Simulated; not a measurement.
# A hop: V_O in CaSeO₃

An O vacancy in CaSeO₃ (P2₁/c), in a supercell of 40 atoms with charge +2. A path for an O atom between two relaxed sites was found by the nudged elastic band method with three images, the highest of which climbs to the saddle (r²SCAN). Points are images; the line only guides the eye.

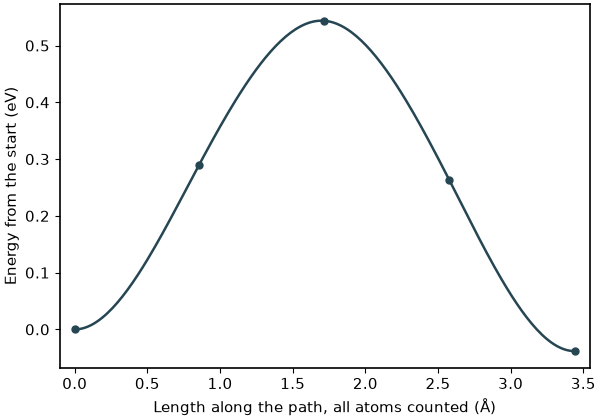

The barrier is 0.54 eV forwards and 0.58 eV back; the end lies 0.04 eV below the start. At the highest image the moving O atom is 1.62 Å from its nearest neighbour, a Se atom, against 1.68 Å at the start. With an assumed attempt frequency of 10¹³ per second, that means about 7300 hops per second at 300 K. No image-charge correction is applied; it largely cancels along a path at fixed charge. The host's structure is taken as given; whether CaSeO₃ has it at room conditions isn't tested.

Unless a measurement is named, the values are calculated.

Cost of the run (nudged elastic band, r2SCAN, Ca8Se8O23, 39 atoms, charge +2, k-mesh 1×1×1, cutoff 500 eV): 4.2 min of wall time on 4 threads of Arm Neoverse V1, shared host.
